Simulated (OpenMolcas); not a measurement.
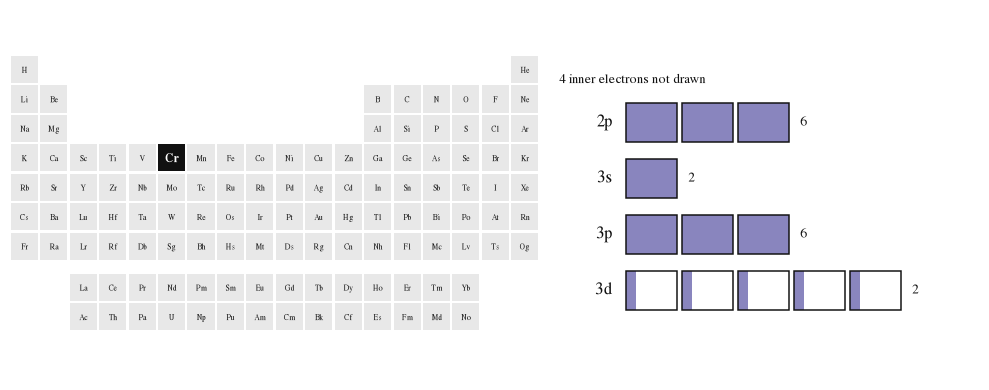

Figure 1. Left, the place of chromium in the periodic table; right, the outer shells of the leading configuration of the lowest level: a box for each of the 2l + 1 orbitals, shaded by the share of the shell that is filled, with the electron count at the right.

Multiconfigurational calculation, with input and output: Cr⁴⁺

Cr⁴⁺, among 6 point charges of −2 e at 2.26 Å, octahedron (Oh), whose field is part of the energies. Computed at this level: state-averaged SS-CASPT2, IPEA shift 0.25, imaginary shift 0.1 hartree, closed shells 3s 3p correlated, active space 2 electrons in the shell 3d, basis ANO-RCC-VDZP, DKH2 scalar Hamiltonian, spin-orbit coupling by RASSI with atomic mean-field integrals (OpenMolcas).

Input file:
```
&GATEWAY
Coord
1

Cr 0.0 0.0 0.0
Basis=ANO-RCC-VDZP
Group=XYZ
NoMove
AngMom=0.0 0.0 0.0
AMFI
XField
3 Angstrom 0
2.260000 0.000000 0.000000 -2.000000
0.000000 2.260000 0.000000 -2.000000
0.000000 0.000000 2.260000 -2.000000
&SEWARD
&RASSCF
FileOrb=start.orb
Symmetry=1
Spin=3
nActEl=2 0 0
Inactive=3 6
Ras2=5 0
CIRoot=10 10 1
SDav=10
CIMx=300
Iter=120 100
PrWF=0.3
OrbListing=Nothing
MaxOrb=0
>>> COPY $Project.JobIph JOB001
&RASSCF
FileOrb=start.orb
Symmetry=1
Spin=1
nActEl=2 0 0
Inactive=3 6
Ras2=5 0
CIRoot=15 15 1
SDav=15
CIMx=300
Iter=120 100
PrWF=0.3
OrbListing=Nothing
MaxOrb=0
>>> COPY $Project.JobIph JOB002
&RASSI
NrOfJobIphs=2 10 15
1 2 3 4 5 6 7 8 9 10
1 2 3 4 5 6 7 8 9 10 11 12 13 14 15
IphNames
JOB001
JOB002
EJob
SpinOrbit
DIPRint=1.0
SOCoupling=1000.0
Subsets=2
Property=9
'ANGMOM' 1 'ANGMOM' 2 'ANGMOM' 3 'MLTPL  1' 1 'MLTPL  1' 2 'MLTPL  1' 3
'AMFI' 1 'AMFI' 2 'AMFI' 3
SOProperty=3
'ANGMOM' 1 'ANGMOM' 2 'ANGMOM' 3
>>> COPY JOB001 $Project.JobIph
&CASPT2
Multistate=10 1 2 3 4 5 6 7 8 9 10
NoMult
Frozen=2 3
IPEA=0.25
Imaginary=0.1
MaxIter=60
WThr=0.0 0.3 0.05
PrWF=0.5
NoMix
>>> COPY JOB002 $Project.JobIph
&CASPT2
Multistate=15 1 2 3 4 5 6 7 8 9 10 11 12 13 14 15
NoMult
Frozen=2 3
IPEA=0.25
Imaginary=0.1
MaxIter=60
WThr=0.0 0.3 0.05
PrWF=0.5
NoMix
```

The file start.orb holds starting orbitals from an earlier step. A driver script formed the levels outside the program, from RASSI's spin-orbit matrix and the CASPT2 energies (for multi-state variants, the effective Hamiltonian), averaged over the components of each term or state. The log and the time are those of the CASPT2 step.

Hardware: 1 thread of Arm Neoverse V1, 24 GiB of memory available, shared host.

Run as:
```bash
OMP_NUM_THREADS=1 MOLCAS_MEM=1689 MOLCAS_PROJECT=a pymolcas a.inp > a.log  # once for each step of the input, in one work folder
```

Output (extracts):
```
--- CASPT2 ---
Orbital specifications:
      -----------------------

      Symmetry species                           1   2
                                                ag  au
      Frozen orbitals                            2   3
      Inactive orbitals                          1   3
      Active orbitals                            5   0
      Secondary orbitals                         7  13
      Deleted orbitals                           0   0
      Number of basis functions                 15  19
Type of calculation                        SS-CASPT2
      Fock operator                              state-specific
      IPEA shift                                 0.25
      Real shift                                 0.00
      Imaginary shift                            0.10
      The input orbitals will be transformed to quasi-canonical
Reference energy:       -1057.2431237843
      E2 (Non-variational):      -0.2283813603
      Shift correction:          -0.0000629097
      E2 (Variational):          -0.2284442700
      Total energy:           -1057.4715680542
      Residual norm:              0.0000001278
      Reference weight:           0.96480
      Contributions to the CASPT2 correlation energy
      Active & Virtual Only:         -0.0033254460
      One Inactive Excited:          -0.0772314184
      Two Inactive Excited:          -0.1478244959
Reference energy:       -1057.2431237843
      E2 (Non-variational):      -0.2278177416
      Shift correction:          -0.0000622694
      E2 (Variational):          -0.2278800110
      Total energy:           -1057.4710037953
      Residual norm:              0.0000001081
      Reference weight:           0.96500
      Contributions to the CASPT2 correlation energy
      Active & Virtual Only:         -0.0032835889
      One Inactive Excited:          -0.0769283785
      Two Inactive Excited:          -0.1476057743
::    CASPT2 Root  1     Total energy:  -1057.47156805
::    CASPT2 Root  2     Total energy:  -1057.47100380
::    CASPT2 Root  3     Total energy:  -1057.47141591
::    CASPT2 Root  4     Total energy:  -1057.46593391
::    CASPT2 Root  5     Total energy:  -1057.46664590
::    CASPT2 Root  6     Total energy:  -1057.46515342
::    CASPT2 Root  7     Total energy:  -1057.45404907
::    CASPT2 Root  8     Total energy:  -1057.39317967
::    CASPT2 Root  9     Total energy:  -1057.39291271
::    CASPT2 Root 10     Total energy:  -1057.39315571
--- CASPT2 ---
Orbital specifications:
      -----------------------

      Symmetry species                           1   2
                                                ag  au
      Frozen orbitals                            2   3
      Inactive orbitals                          1   3
      Active orbitals                            5   0
      Secondary orbitals                         7  13
      Deleted orbitals                           0   0
      Number of basis functions                 15  19
Type of calculation                        SS-CASPT2
      Fock operator                              state-specific
      IPEA shift                                 0.25
      Real shift                                 0.00
      Imaginary shift                            0.10
      The input orbitals will be transformed to quasi-canonical
Reference energy:       -1057.1677900409
      E2 (Non-variational):      -0.2421494758
      Shift correction:          -0.0000743978
      E2 (Variational):          -0.2422238736
      Total energy:           -1057.4100139145
      Residual norm:              0.0000001340
      Reference weight:           0.96122
      Contributions to the CASPT2 correlation energy
      Active & Virtual Only:         -0.0082202678
      One Inactive Excited:          -0.0776864596
      Two Inactive Excited:          -0.1562427483
Reference energy:       -1057.1677900409
      E2 (Non-variational):      -0.2419114976
      Shift correction:          -0.0000741554
      E2 (Variational):          -0.2419856531
      Total energy:           -1057.4097756940
      Residual norm:              0.0000001278
      Reference weight:           0.96130
      Contributions to the CASPT2 correlation energy
      Active & Virtual Only:         -0.0082036221
      One Inactive Excited:          -0.0775623069
      Two Inactive Excited:          -0.1561455686
::    CASPT2 Root  1     Total energy:  -1057.41001391
::    CASPT2 Root  2     Total energy:  -1057.40977569
::    CASPT2 Root  3     Total energy:  -1057.40972196
::    CASPT2 Root  4     Total energy:  -1057.40612403
::    CASPT2 Root  5     Total energy:  -1057.40612050
::    CASPT2 Root  6     Total energy:  -1057.36680983
::    CASPT2 Root  7     Total energy:  -1057.36678250
::    CASPT2 Root  8     Total energy:  -1057.36693935
::    CASPT2 Root  9     Total energy:  -1057.35819547
::    CASPT2 Root 10     Total energy:  -1057.35871816
::    CASPT2 Root 11     Total energy:  -1057.35888283
::    CASPT2 Root 12     Total energy:  -1057.36098821
::    CASPT2 Root 13     Total energy:  -1057.36089547
::    CASPT2 Root 14     Total energy:  -1057.36118752
::    CASPT2 Root 15     Total energy:  -1057.22417532
```

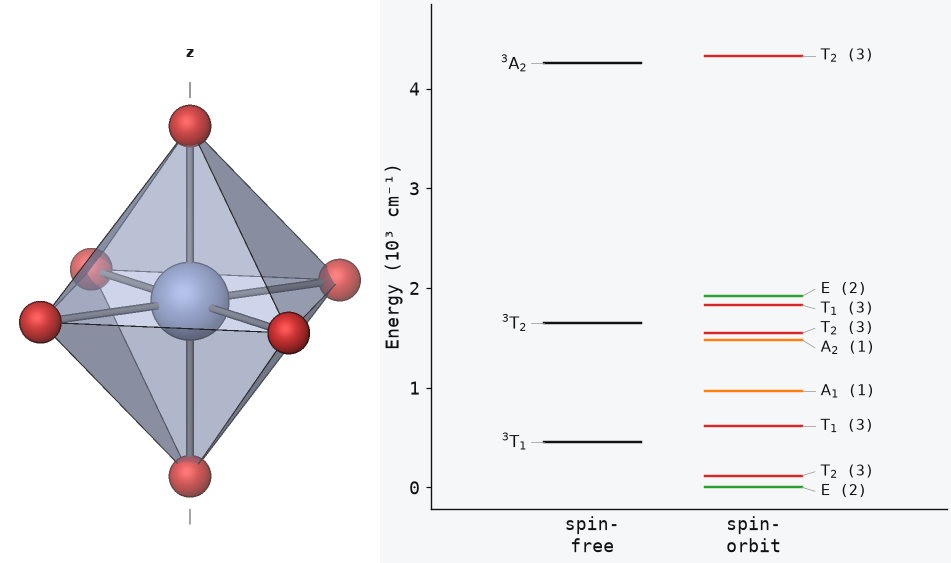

Figure 2. Cr⁴⁺ (3d²) among 6 point charges of −2 e at 2.26 Å, arranged as: octahedron (Oh), with its levels. Labels give the representation in O, Td, D4 or D3 as the site allows (double group for half-integer spin) where it could be assigned and, in brackets, the degeneracy; spin-free states, where drawn, share the zero of the spin-orbit levels. The ground level is E, doubly degenerate, 100 % from states of spin multiplicity 3. Its principal g values are all close to zero. The next level lies at 117 cm⁻¹ (T₂). The lowest spin-free state is ³T₁, from the free-ion F term; of the same spin there follow at 1,190 cm⁻¹ (³T₂) and 3,790 cm⁻¹ (³A₂) above it.

Summary:

```
                                 quantity                                                     value
                                  outcome  converged; degenerate states are split by up to 328 cm⁻¹
      energy of the lowest spin-free term                                       −1057.47133 hartree
    energy of the lowest spin-orbit level                                       −1057.47342 hartree
                CASPT2 correlation energy                                           −0.2282 hartree
largest spread among components of a term                                                327.6 cm⁻¹
                  lowest reference weight                                                     0.956
                                wall time                                                     1.7 s
                              peak memory                                                  0.35 GiB
```

Notes:

The components of ³T2, which symmetry makes degenerate, are split by 328 cm⁻¹ in CASPT2, and those of 4 more by over 50 cm⁻¹. This is an artefact; the levels of such states rest on averages and are uncertain by about as much. Limits: point charges lack covalency, field too small at true ligand charges.
